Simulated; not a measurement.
# MgO: phonon dispersion

MgO (space group P6₃mc, No. 186), a = 3.303 Å and c = 5.020 Å. The plot shows phonons computed with PBEsol by density-functional perturbation theory on 3 × 3 × 2 wavevectors (a plane-wave cutoff of 420 eV and 9 × 9 × 6 k-points), at the computed lattice constants. The density of states is smoothed a little.

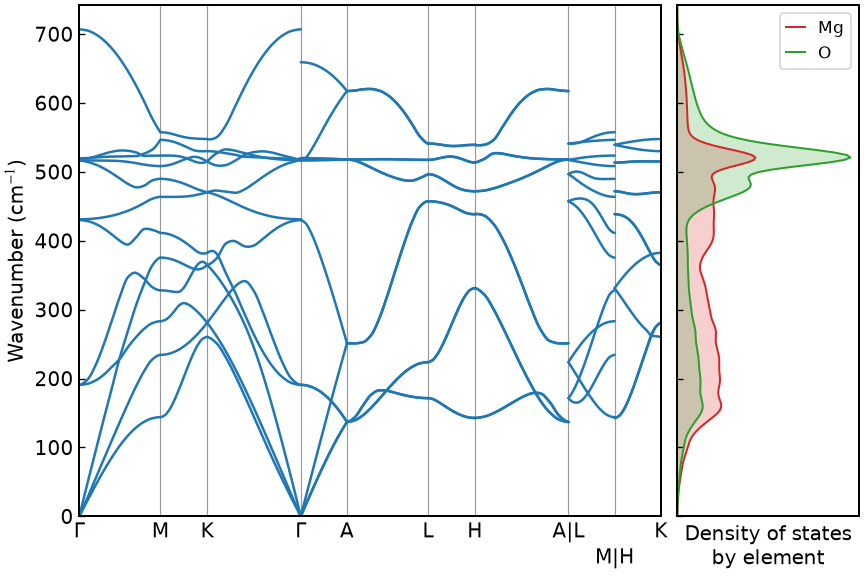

Next to Γ, towards M, the slopes of the three acoustic branches are 3.9, 4.6 and 8.2 km/s; these are the speeds of sound in that direction. Along Γ–A, for example, the two lowest branches coincide: they are the transverse acoustic pair, which reaches 137 cm⁻¹ at A. With these modes the heat capacity at 300 K is 74 % of the Dulong–Petit value. The LO–TO splitting is included. It puts the highest mode at Γ, approached from M, at 707 cm⁻¹; without it all modes there would lie at 520 cm⁻¹ or below. The splitting depends on the direction from which Γ is reached, so some branches jump there.

MgO normally takes another structure (Fm3̄m).

Cost of the run (DFPT phonons, PBEsol, MgO, 4 atoms, k-mesh 9×9×6, cutoff 420 eV, q-mesh 3×3×2): 2.9 min of wall time on 4 threads of Arm Neoverse V1, shared host.
